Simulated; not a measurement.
# Atomic motion in the optical modes of ZnCo₃C

ZnCo₃C, cubic, space group Pm3̄m (No. 221). The arrows show how the atoms move in three of the vibrations at the zone centre; half a period later all arrows turn round. Modes computed with PBEsol by linear response (a plane-wave cutoff of 420 eV and 12 × 12 × 12 k-points), at the computed lattice constants.

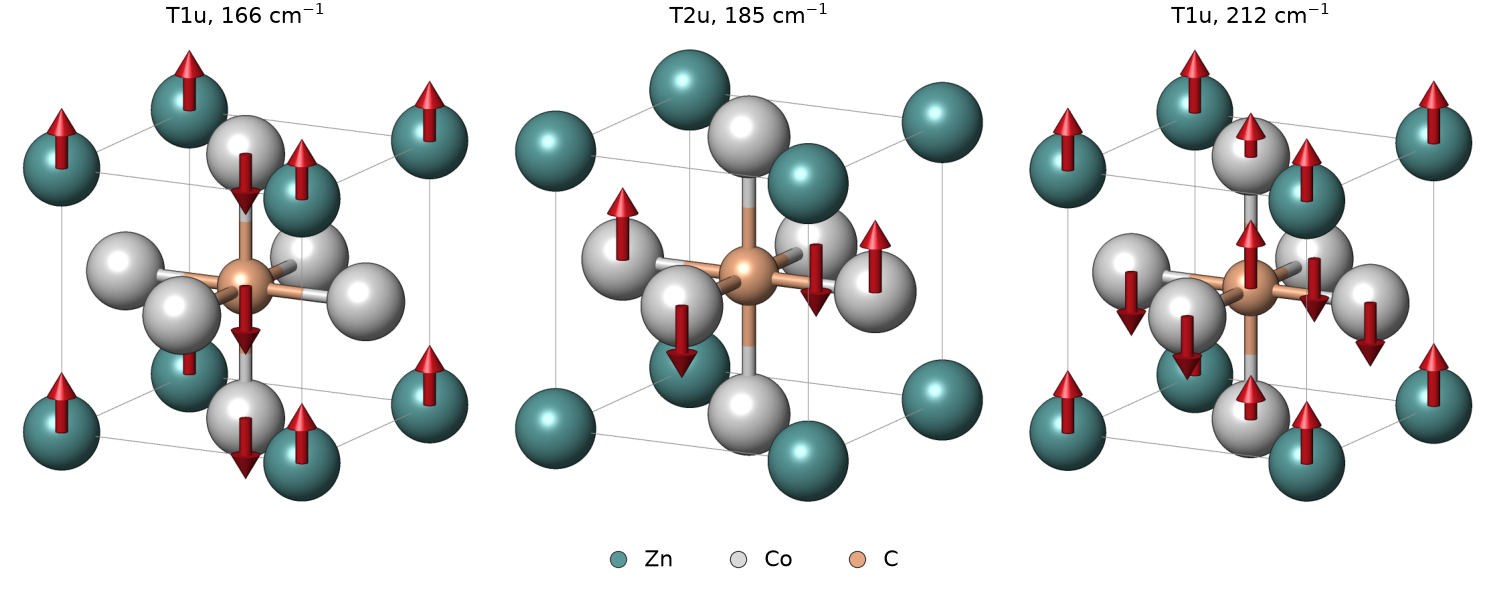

- The T1u mode at 166 cm⁻¹ is threefold, so the motion can also point elsewhere; in it Zn has 46 % of the kinetic energy.
- The T2u mode at 185 cm⁻¹ is threefold, so the motion can also point elsewhere; in it only Co atoms move.
- The T1u mode at 212 cm⁻¹ is threefold, so the motion can also point elsewhere; in it Co has 66 % of the kinetic energy.

The structure is taken as given: this run doesn't tell whether it is the form that the compound takes at room conditions. The run is spin-polarised and ferromagnetic; other magnetic orders weren't compared here.

Measured cost: 4.1 min on 4 threads of Arm Neoverse V1, shared host (DFPT phonons, PBEsol, spin-polarised, ZnCo3C, 5 atoms, k-mesh 12×12×12, cutoff 420 eV).
